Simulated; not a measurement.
## Zr (P6_3/mmc, 2 atoms in the cell): optical mode 1 E2g against strain, fitted and tested on a withheld row

System: Zr (P6_3/mmc, 2 atoms in the cell), 2 Zr in the cell. From the study “Zr (P6_3/mmc, 2 atoms in the cell): modes against biaxial strain in the (0001) plane, that of a and b”.

Method: DFT PBEsol, scalar-relativistic, plane waves, PAW; PAW set soft_1. Settings shared by all rows: cutoff 420 eV, 15×15×8 k-mesh. These are harmonic frequencies at zero temperature: anharmonic shifts, linewidths and thermal expansion are left out. The PAW files were made for PBE; the program adapts parts of them to the functional of the run, but their partial waves stay those of PBE, an approximation that was not tested in this session. Only the zone centre was solved, so an instability at another wavevector cannot show here.

Optical modes are counted from below at rest and tracked from member to member by their patterns, and modes that stay within 0.3 cm⁻¹ of each other stand once; labels, where given, are those at rest; the edges not held and the atoms are relaxed in each cell; all runs use 15×15×8 k points and Methfessel-Paxton smearing of 0.2 eV.

Computed values, one withheld:

| strain (%) | optical mode 1 E2g (cm⁻¹) |
| --- | --- |
| -4 | 55.34 |
| -3 | 56.99 |
| -2 | 58.58 |
| -1 | ? |
| 0 | 63.26 |
| 1 | 66.78 |
| 2 | 70.86 |
| 3 | 74.91 |
| 4 | 78.37 |

Choose a law, fit it, and give the withheld optical mode 1 E2g (strain = -1 %).

**Law.** A mode that keeps its pattern shifts smoothly with strain, linearly at first; a cubic holds the slope and its change. In symbols, ω = c0 + c1 x + c2 x² + c3 x³, x in %, with optical mode 1 E2g in cm⁻¹.

**Fit.** Least squares on 8 rows gives c0 = 63.6721, c1 = 3.1045, c2 = 0.21394 and c3 = -0.013906.

| strain (%) | computed | fit | computed − fit |
| --- | --- | --- | --- |
| -4 | 55.34 | 55.567 | -0.227 |
| -3 | 56.99 | 56.660 | 0.330 |
| -2 | 58.58 | 58.430 | 0.150 |
| 0 | 63.26 | 63.672 | -0.412 |
| 1 | 66.78 | 66.977 | -0.197 |
| 2 | 70.86 | 70.626 | 0.234 |
| 3 | 74.91 | 74.536 | 0.374 |
| 4 | 78.37 | 78.623 | -0.253 |

At zero strain the mode shifts by 3.1 cm⁻¹, or 4.88 %, for each percent of strain.

**Prediction.** At strain = -1 % the law predicts 60.795 cm⁻¹. The computed value is 60.52 cm⁻¹, 0.275 below the prediction (0.5 % of it). The row lies between fitted rows, so this is an interpolation. The miss is about equal to the rms residual of the fit, 0.285.

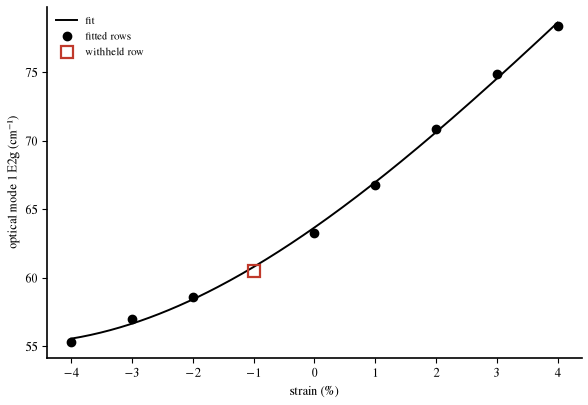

The rows, the fitted law and the withheld row.

Measured cost of this study's runs, whether or not they are used above (PBEsol, Zr, 2 atoms, k-mesh 15×15×8, cutoff 420 eV), all on 4 threads of Arm Neoverse V1, shared host:

| run | runs | wall time |
| --- | --- | --- |
| cell relaxation | 10 | 5.3 to 8 s each |
| DFPT phonons | 9 | 18 to 19 s each |

[Hosts, paths, dates, database ids (printed as entryN), source tags and the programs' standing remarks are cut or masked in the printed files.]
